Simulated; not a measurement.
# Run report: Zn4Ag7S4, geometry relaxation (part 1 of 4)

Zn4Ag7S4 (interface cell, 45 atoms in the cell), computed with DFT PBE, scalar-relativistic, plane waves, PAW, no spin polarisation.

The structure derives from a Materials Project entry. It belongs to a series of runs on one base structure; here: film shifted by (0, 0) in the plane. Figures and captions count atoms from 1; the log counts them from 0 in places.

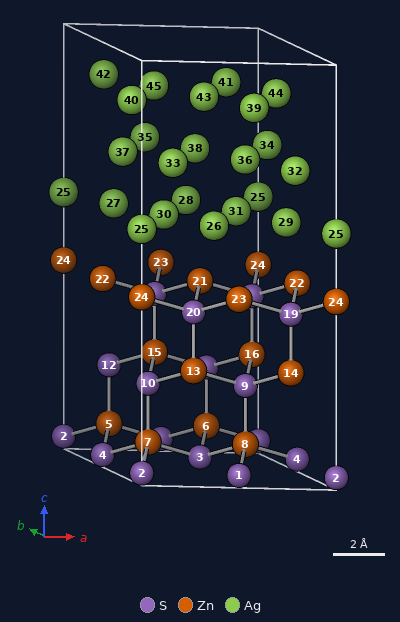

The structure as given in the input (ball-and-stick view of the cell of the calculation, seen slightly off an axis; atoms are numbered from 1 in the order of the input). An atom can appear more than once, as a periodic image.

**Input**
```yaml
crystal:
  lattice:
    - [7.6965866439, 0.0, 0.0]
    - [-3.848293322, 6.6654395561, 0.0]
    - [0.0, 0.0, 17.061566253]
  atoms:
    - { symbol: S, position: [0.5, 1.0, 0.0293056331] }
    - { symbol: S, position: [1.0, 1.0, 0.0293056331] }
    - { symbol: S, position: [0.5, 0.5, 0.0293056331] }
    - { symbol: S, position: [1.0, 0.5, 0.0293056331] }
    - { symbol: Zn, position: [0.1666666667, 0.8333333333, 0.0753465166] }
    - { symbol: Zn, position: [0.6666666667, 0.8333333333, 0.0753465166] }
    - { symbol: Zn, position: [0.1666666667, 0.3333333333, 0.0753465166] }
    - { symbol: Zn, position: [0.6666666667, 0.3333333333, 0.0753465166] }
    - { symbol: S, position: [0.6666666667, 1.3333333333, 0.2134691672] }
    - { symbol: S, position: [1.1666666667, 1.3333333333, 0.2134691672] }
    - { symbol: S, position: [0.6666666667, 0.8333333333, 0.2134691672] }
    - { symbol: S, position: [1.1666666667, 0.8333333333, 0.2134691672] }
    - { symbol: Zn, position: [0.3333333333, 1.1666666667, 0.2595100508] }
    - { symbol: Zn, position: [0.8333333333, 1.1666666667, 0.2595100508] }
    - { symbol: Zn, position: [0.3333333333, 0.6666666667, 0.2595100508] }
    - { symbol: Zn, position: [0.8333333333, 0.6666666667, 0.2595100508] }
    - { symbol: S, position: [0.8333333333, 1.6666666667, 0.3976327014] }
    - { symbol: S, position: [1.3333333333, 1.6666666667, 0.3976327014] }
    - { symbol: S, position: [0.8333333333, 1.1666666667, 0.3976327014] }
    - { symbol: S, position: [1.3333333333, 1.1666666667, 0.3976327014] }
    - { symbol: Zn, position: [0.5, 1.5, 0.443673585] }
    - { symbol: Zn, position: [1.0, 1.5, 0.443673585] }
    - { symbol: Zn, position: [0.5, 1.0, 0.443673585] }
    - { symbol: Zn, position: [1.0, 1.0, 0.443673585] }
    - { symbol: Ag, position: [1.0, 1.0, 0.6036823415] }
    - { symbol: Ag, position: [1.4285714286, 1.1428571429, 0.6036823415] }
    - { symbol: Ag, position: [1.1428571429, 0.7142857143, 0.6036823415] }
    - { symbol: Ag, position: [1.5714285714, 0.8571428571, 0.6036823415] }
    - { symbol: Ag, position: [0.8571428571, 0.2857142857, 0.6036823415] }
    - { symbol: Ag, position: [1.2857142857, 0.4285714286, 0.6036823415] }
    - { symbol: Ag, position: [1.7142857143, 0.5714285714, 0.6036823415] }
    - { symbol: Ag, position: [0.8081976722, 1.0483474712, 0.7452812989] }
    - { symbol: Ag, position: [1.2367691008, 1.191204614, 0.7452812989] }
    - { symbol: Ag, position: [0.951054815, 0.7626331855, 0.7452812989] }
    - { symbol: Ag, position: [1.3796262436, 0.9054903283, 0.7452812989] }
    - { symbol: Ag, position: [0.6653405293, 0.3340617569, 0.7452812989] }
    - { symbol: Ag, position: [1.0939119579, 0.4769188998, 0.7452812989] }
    - { symbol: Ag, position: [1.5224833865, 0.6197760426, 0.7452812989] }
    - { symbol: Ag, position: [0.6163953444, 1.0966949424, 0.8868802564] }
    - { symbol: Ag, position: [1.044966773, 1.2395520852, 0.8868802564] }
    - { symbol: Ag, position: [0.7592524872, 0.8109806567, 0.8868802564] }
    - { symbol: Ag, position: [1.1878239158, 0.9538377995, 0.8868802564] }
    - { symbol: Ag, position: [0.4735382015, 0.3824092281, 0.8868802564] }
    - { symbol: Ag, position: [0.9021096301, 0.5252663709, 0.8868802564] }
    - { symbol: Ag, position: [1.3306810587, 0.6681235138, 0.8868802564] }
basis:
  ecutwfc: 420
kpoints:
  mp_grid: { grid: [6, 6, 2] }
hamiltonian:
  xc: pbe
scf:
  occupations: { method: gaussian, width: 0.1 }
output:
  forces: true
  stress: true
  eigenvalues: true
  populations: true
  write_density: true
  write_potential: true
  elf: true
  volumetric_format: npy
relax:
  adjacent_minimum: "off"
  f_tol: 0.02
  max_steps: 70
  cell: { fix: [a, b, gamma, alpha, beta], stress_tol: 0.15 }
```

Launched with:
```bash
dft run input.yaml --threads 8 --pin off --max-ram 28672MiB --backend cpu --events-out ev --progress --plain --runs-dir out
```

**The program's output**
```
Engine: dft, x86_64-unknown-linux-gnu
Pseudopotentials: kind: paw
Pseudopotential: S, paw, valence charge 6, recommended cutoff 420 eV (normal), S.paw
Pseudopotential: Zn, paw, valence charge 12, recommended cutoff 420 eV (normal), Zn.paw
Pseudopotential: Ag, paw, valence charge 19, recommended cutoff 420 eV (normal), Ag.paw
Functional definition: PBE
  parameter kappa = 0.804
  parameter beta = 0.06672455060314922
  exchange = pbe_x(kappa = kappa, mu = beta*pi^2/3)
  correlation = pbe_c(beta = beta)
Crystal: 45 atoms, lattice volume = 875.278 Å³
Basis set: ecut = 420 eV, 17067 PW (Γ), exchange–correlation on 108×108×240 points (8 copies of the dense FFT grid, shifted against one another)
Bands: 369, of which v1, the nominal top of the filled ones, is band 308 counted from 1 (307 counted from 0)
Symmetry: 1 space group operations
Space group: P1 (ITA 1), of the structure as read, at distance tolerance 9.6e-5 Å
k-points: 40 of 72 (time reversal used)
Non-local potential: S, projectors of the file, l = 0: 2, l = 1: 2, l = 2: 2
Non-local potential: Zn, projectors of the file, l = 0: 2, l = 1: 2, l = 2: 3, l = 3: 1
Non-local potential: Ag, projectors of the file, l = 0: 3, l = 1: 2, l = 2: 2, l = 3: 1
PAW form: soft (Blöchl's): semilocal exchange-correlation on the pseudo side does not see the compensation charge
PAW one-centre angular grid: S, 110 points (default); XC on 64 Gauss nodes
PAW one-centre angular grid: Zn, 590 points (default); XC on 64 Gauss nodes
PAW one-centre angular grid: Ag, 590 points (default); XC on 64 Gauss nodes
Initial density: superposition of atomic densities (neutral atoms: chi_scale 0, normalization atom), corrected by the library's trained network
Initial wavefunctions: pseudopotential atomic-orbital guess
Functional: x = pbe(κ = 0.804, μ = 0.2195149727645171), c = pbe(β = 0.06672455060314922)
SCF iter   1: F=—  HF=-210068.899142 eV  |F-HF|=—  |Δ(HF+E_count)|=         —  Δρ=1.57e-3  dr2=1.20e-1  ethr=1.77e-3  ⟨swp⟩=5.0  Hψ=51215  notcnv=0  defer=864
preconditioner: auto → LDOS  [metal: Δε(μ)=0.058 eV  Ē_g=9.667 eV  σ=0.100 eV  W_gap=0.31  n_scr=246 (ndim 8)  ℏωp=26.5 eV  f_vac=0.055  D(μ)=6.70/eV (n_scr^D=24)  β→1.0]
SCF iter   2: F=—  HF=-210068.903737 eV  |F-HF|=—  |Δ(HF+E_count)|=   4.59e-3  Δρ=1.28e-3  dr2=4.71e-2  ethr=1.96e-5  ⟨swp⟩=2.2  Hψ=25887  notcnv=0  defer=1133
SCF iter   3: F=—  HF=-210068.895095 eV  |F-HF|=—  |Δ(HF+E_count)|=   8.64e-3  Δρ=5.65e-4  dr2=4.82e-3  ethr=7.66e-6  ⟨swp⟩=2.0  Hψ=21591  notcnv=0  defer=1133
SCF iter   4: F=—  HF=-210068.893932 eV  |F-HF|=—  |Δ(HF+E_count)|=   1.16e-3  Δρ=1.57e-4  dr2=2.51e-4  ethr=7.83e-7  ⟨swp⟩=2.0  Hψ=21312  notcnv=0  defer=1133
SCF iter   5: F=—  HF=-210068.893925 eV  |F-HF|=—  |Δ(HF+E_count)|=   7.48e-6  Δρ=5.03e-5  dr2=2.22e-5  ethr=4.08e-8  ⟨swp⟩=2.0  Hψ=21550  notcnv=0  defer=1133
SCF iter   6: F=—  HF=-210068.892803 eV  |F-HF|=—  |Δ(HF+E_count)|=   1.12e-3  Δρ=1.56e-5  dr2=2.51e-6  ethr=3.61e-9  ⟨swp⟩=2.0  Hψ=22835  notcnv=0  defer=1116
SCF iter   7: F=—  HF=-210068.892804 eV  |F-HF|=—  |Δ(HF+E_count)|=   1.16e-6  Δρ=6.45e-6  dr2=4.35e-7  ethr=4.08e-10  ⟨swp⟩=2.0  Hψ=21130  notcnv=0  defer=1116
SCF iter   8: F=-210068.892804 eV  HF=-210068.892804 eV  |F-HF|=5.46e-8  |Δ(HF+E_count)|=   1.90e-7  Δρ=3.17e-6  dr2=9.06e-8  ethr=1.63e-11  ⟨swp⟩=14.1  Hψ=113937  notcnv=0
SCF 1 converged in 8 iterations: F = -210068.892804 eV  dr2 = 9.06e-8
  greatest PAW one-centre occupation: 1.000 electrons in one spin orbital (limit 2), on the Ag atom at site 24 (counted from 0), in its partial waves of l = 0
relax step   1: F+E_penalty+E_count = -210068.89280434 eV  Δ(F+E_penalty+E_count) = +0.000e0 eV  max|allowed force component| = 4.856e-1 eV/Å  Δτ_max = 0.0000 Å  P = -0.333 GPa  Ω = 875.278 Å³  fix = [a, b, alpha, beta, gamma]  reactions: a -0.273, b -0.239 GPa; alpha +0.014, beta -0.026, gamma +0.132 GPa/rad  (8 SCF iters, dr2 threshold 1.00e-7 eV, accepted)
Crystal: 45 atoms, lattice volume = 859.258 Å³
Basis set: ecut = 420 eV, 16717 PW (Γ), exchange–correlation on 108×108×240 points (8 copies of the dense FFT grid, shifted against one another)
Initial density: handed on by an earlier stage of this run
Initial wavefunctions: those handed on with the density
iter 1 solved again at ethr=1.12e-4 eV; its pass at ethr=3.10e-3 eV (dr2=6.89e-1 eV) is discarded
SCF iter   1: F=—  HF=-210069.395885 eV  |F-HF|=—  |Δ(HF+E_count)|=         —  Δρ=8.52e-3  dr2=6.97e-1  ethr=1.12e-4  ⟨swp⟩=3.0  Hψ=75042  notcnv=0
preconditioner: auto → LDOS  [metal: Δε(μ)=0.020 eV  Ē_g=9.778 eV  σ=0.100 eV  W_gap=0.11  n_scr=246 (ndim 8)  ℏωp=26.8 eV  f_vac=0.057  D(μ)=7.94/eV (n_scr^D=36)  β→1.0]
SCF iter   2: F=—  HF=-210069.324620 eV  |F-HF|=—  |Δ(HF+E_count)|=   7.13e-2  Δρ=5.37e-3  dr2=2.40e-1  ethr=1.12e-4  ⟨swp⟩=2.3  Hψ=26016  notcnv=0
SCF iter   3: F=—  HF=-210069.261970 eV  |F-HF|=—  |Δ(HF+E_count)|=   6.27e-2  Δρ=2.27e-3  dr2=4.20e-2  ethr=3.90e-5  ⟨swp⟩=2.0  Hψ=28687  notcnv=0  defer=61
SCF iter   4: F=—  HF=-210069.250389 eV  |F-HF|=—  |Δ(HF+E_count)|=   1.16e-2  Δρ=5.36e-4  dr2=1.95e-3  ethr=6.83e-6  ⟨swp⟩=2.0  Hψ=24945  notcnv=0  defer=61
SCF iter   5: F=—  HF=-210069.248665 eV  |F-HF|=—  |Δ(HF+E_count)|=   1.72e-3  Δρ=1.70e-4  dr2=2.88e-4  ethr=3.17e-7  ⟨swp⟩=2.0  Hψ=24945  notcnv=0  defer=61
SCF iter   6: F=—  HF=-210069.248612 eV  |F-HF|=—  |Δ(HF+E_count)|=   5.30e-5  Δρ=5.68e-5  dr2=3.48e-5  ethr=4.69e-8  ⟨swp⟩=2.0  Hψ=21105  notcnv=0  defer=61
SCF iter   7: F=-210069.248612 eV  HF=-210069.248613 eV  |F-HF|=1.54e-6  |Δ(HF+E_count)|=   1.67e-6  Δρ=1.94e-5  dr2=3.88e-6  ethr=7.32e-10  ⟨swp⟩=13.2  Hψ=134224  notcnv=0
SCF 2 converged in 7 iterations: F = -210069.248612 eV  dr2 = 3.88e-6
[... from here on the iterations of each SCF are left out, up to the last one ...]
relax step   2: F+E_penalty+E_count = -210069.24861182 eV  Δ(F+E_penalty+E_count) = -3.558e-1 eV  max|allowed force component| = 2.911e-1 eV/Å  Δτ_max = 0.1936 Å  P = +0.577 GPa  Ω = 859.258 Å³  energy of the carried Pulay correction = +6.280e-3 eV  fix = [a, b, alpha, beta, gamma]  reactions: a +0.267, b +0.292 GPa; alpha +0.012, beta -0.020, gamma -0.171 GPa/rad  (7 SCF iters, dr2 threshold 4.50e-6 eV, accepted)
Crystal: 45 atoms, lattice volume = 867.893 Å³
Basis set: ecut = 420 eV, 16911 PW (Γ), exchange–correlation on 108×108×240 points (8 copies of the dense FFT grid, shifted against one another)
preconditioner: auto → LDOS  [metal: Δε(μ)=0.020 eV  Ē_g=9.747 eV  σ=0.100 eV  W_gap=0.11  n_scr=246 (ndim 8)  ℏωp=26.6 eV  f_vac=0.058  D(μ)=7.53/eV (n_scr^D=36)  β→1.0]
SCF 3 converged in 6 iterations: F = -210069.323873 eV  dr2 = 4.09e-6
relax step   3: F+E_penalty+E_count = -210069.32387265 eV  Δ(F+E_penalty+E_count) = -7.526e-2 eV  max|allowed force component| = 1.804e-1 eV/Å  Δτ_max = 0.0610 Å  P = -0.215 GPa  Ω = 867.893 Å³  energy of the carried Pulay correction = +2.880e-3 eV  fix = [a, b, alpha, beta, gamma]  reactions: a -0.263, b -0.256 GPa; alpha +0.003, beta -0.004, gamma +0.149 GPa/rad  (6 SCF iters, dr2 threshold 4.50e-6 eV, accepted)
Crystal: 45 atoms, lattice volume = 866.665 Å³
Basis set: ecut = 420 eV, 16875 PW (Γ), exchange–correlation on 108×108×240 points (8 copies of the dense FFT grid, shifted against one another)
preconditioner: auto → LDOS  [metal: Δε(μ)=0.022 eV  Ē_g=9.751 eV  σ=0.100 eV  W_gap=0.12  n_scr=246 (ndim 8)  ℏωp=26.7 eV  f_vac=0.058  D(μ)=7.62/eV (n_scr^D=36)  β→1.0]
SCF 4 converged in 6 iterations: F = -210069.333385 eV  dr2 = 4.19e-7
relax step   4: F+E_penalty+E_count = -210069.33338464 eV  Δ(F+E_penalty+E_count) = -9.512e-3 eV  max|allowed force component| = 5.971e-2 eV/Å  Δτ_max = 0.0316 Å  P = -0.117 GPa  Ω = 866.665 Å³  energy of the carried Pulay correction = +3.362e-3 eV  fix = [a, b, alpha, beta, gamma]  reactions: a -0.175, b -0.173 GPa; alpha +0.001, beta +0.000, gamma +0.100 GPa/rad  (6 SCF iters, dr2 threshold 2.03e-6 eV, accepted)
Crystal: 45 atoms, lattice volume = 866.590 Å³
preconditioner: auto → LDOS  [metal: Δε(μ)=0.023 eV  Ē_g=9.749 eV  σ=0.100 eV  W_gap=0.13  n_scr=246 (ndim 8)  ℏωp=26.7 eV  f_vac=0.057  D(μ)=7.60/eV (n_scr^D=36)  β→1.0]
SCF 5 converged in 6 iterations: F = -210069.335247 eV  dr2 = 2.07e-7
relax step   5: F+E_penalty+E_count = -210069.33524695 eV  Δ(F+E_penalty+E_count) = -1.862e-3 eV  max|allowed force component| = 1.142e-2 eV/Å  Δτ_max = 0.0355 Å  P = -0.106 GPa  Ω = 866.590 Å³  energy of the carried Pulay correction = +3.391e-3 eV  fix = [a, b, alpha, beta, gamma]  reactions: a -0.164, b -0.163 GPa; alpha +0.000, beta +0.002, gamma +0.094 GPa/rad  (6 SCF iters, dr2 threshold 2.23e-7 eV, accepted)
Initial wavefunctions: pseudopotential atomic-orbital guess (no wavefunctions were taken with the density)
iter 1 solved again at ethr=8.80e-8 eV; its pass at ethr=3.10e-3 eV (dr2=5.41e-4 eV) is discarded
SCF iter   1: F=—  HF=-210069.333124 eV  |F-HF|=—  |Δ(HF+E_count)|=         —  Δρ=2.57e-5  dr2=1.27e-6  ethr=8.80e-8  ⟨swp⟩=3.0  Hψ=89156  notcnv=0
SCF iter   2: F=—  HF=-210069.331972 eV  |F-HF|=—  |Δ(HF+E_count)|=   1.15e-3  Δρ=2.62e-5  dr2=3.54e-6  ethr=2.06e-10  ⟨swp⟩=2.1  Hψ=27078  notcnv=0
SCF iter   3: F=—  HF=-210069.331972 eV  |F-HF|=—  |Δ(HF+E_count)|=   7.73e-7  Δρ=2.10e-5  dr2=2.44e-6  ethr=2.06e-10  ⟨swp⟩=2.2  Hψ=27224  notcnv=0
SCF iter   4: F=—  HF=-210069.331971 eV  |F-HF|=—  |Δ(HF+E_count)|=   1.00e-6  Δρ=8.80e-6  dr2=4.27e-7  ethr=2.06e-10  ⟨swp⟩=2.0  Hψ=23090  notcnv=0
SCF iter   5: F=—  HF=-210069.331971 eV  |F-HF|=—  |Δ(HF+E_count)|=   1.90e-7  Δρ=1.91e-6  dr2=1.94e-8  ethr=6.94e-11  ⟨swp⟩=2.0  Hψ=22977  notcnv=0
SCF iter   6: F=-210069.331970 eV  HF=-210069.331970 eV  |F-HF|=7.57e-10  |Δ(HF+E_count)|=   9.75e-9  Δρ=3.08e-7  dr2=6.59e-10  ethr=1.00e-12  ⟨swp⟩=6.1  Hψ=86476  notcnv=0
SCF 6 converged in 6 iterations: F = -210069.331970 eV  dr2 = 6.59e-10
relax step   6: F+E_penalty+E_count = -210069.33197049 eV  Δ(F+E_penalty+E_count) = +3.276e-3 eV  max|allowed force component| = 1.144e-2 eV/Å  Δτ_max = 0.0000 Å  P = -0.106 GPa  Ω = 866.590 Å³  fix = [a, b, alpha, beta, gamma]  reactions: a -0.164, b -0.163 GPa; alpha +0.000, beta +0.002, gamma +0.094 GPa/rad  stress off target by 8.16e-3 GPa on what of the cell is left free  SCF on the basis re-selected at this cell (its energy is not comparable with the rows above)  (6 SCF iters)
```

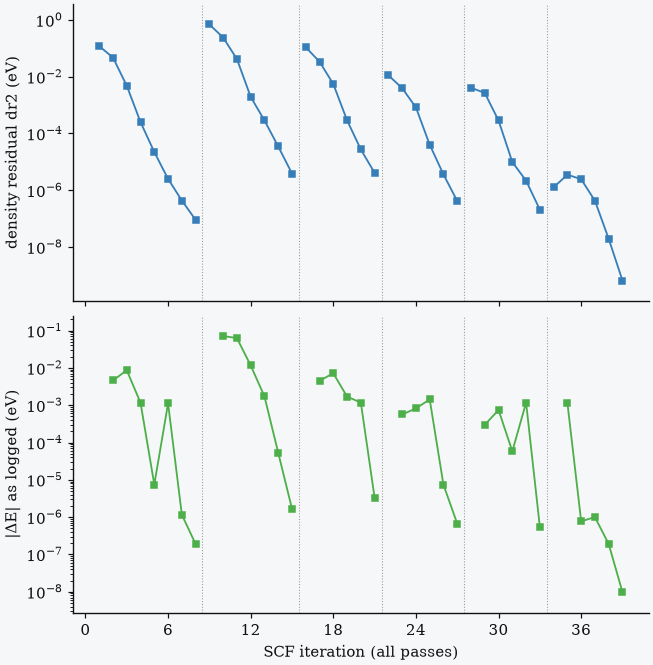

Convergence of the self-consistent field: density residual dr2 and size of the energy change against the SCF iteration. The dotted lines part the SCF passes of the relaxation: geometry steps, rejected trials and re-solves on a re-selected basis. The 6 passes take 6 to 8 iterations each, 39 in all.

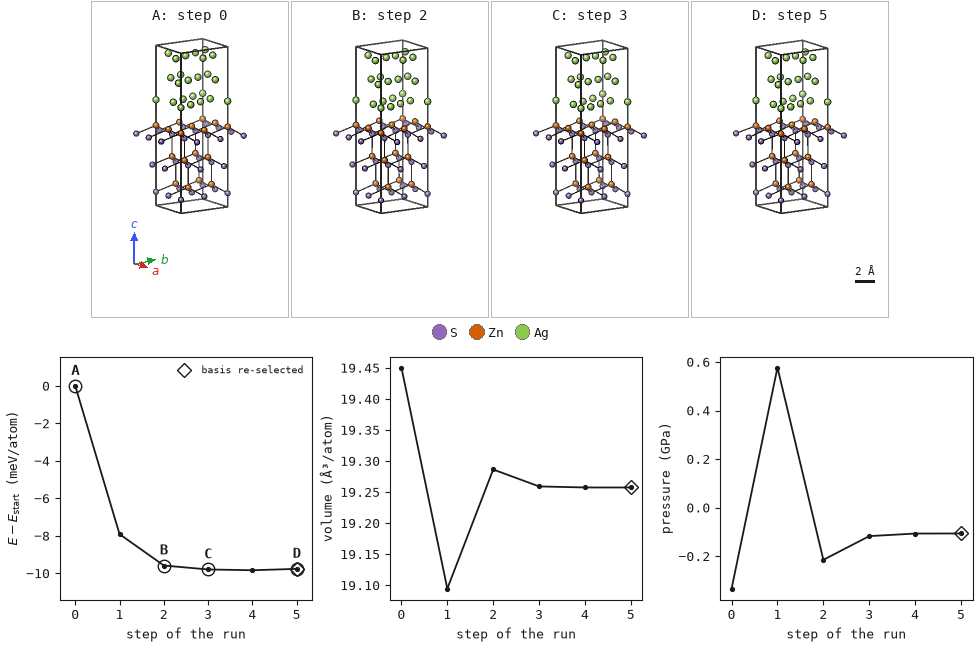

Frames of the relaxation (ball-and-stick view of the cell of the calculation (origin shifted), with bonded neighbours outside it, seen slightly off an axis) above the curves, on which the letters mark them (the first geometry is step 0 here and step 1 in the log).

Time and hardware: the PBE cell relaxation behind this (45 atoms in its input) needed 15 min (wall time) on 8 threads of Intel Xeon 6975P-C (Granite Rapids), with a peak memory of 16 GiB. The host was shared, so the time is rough. The program was a development build.
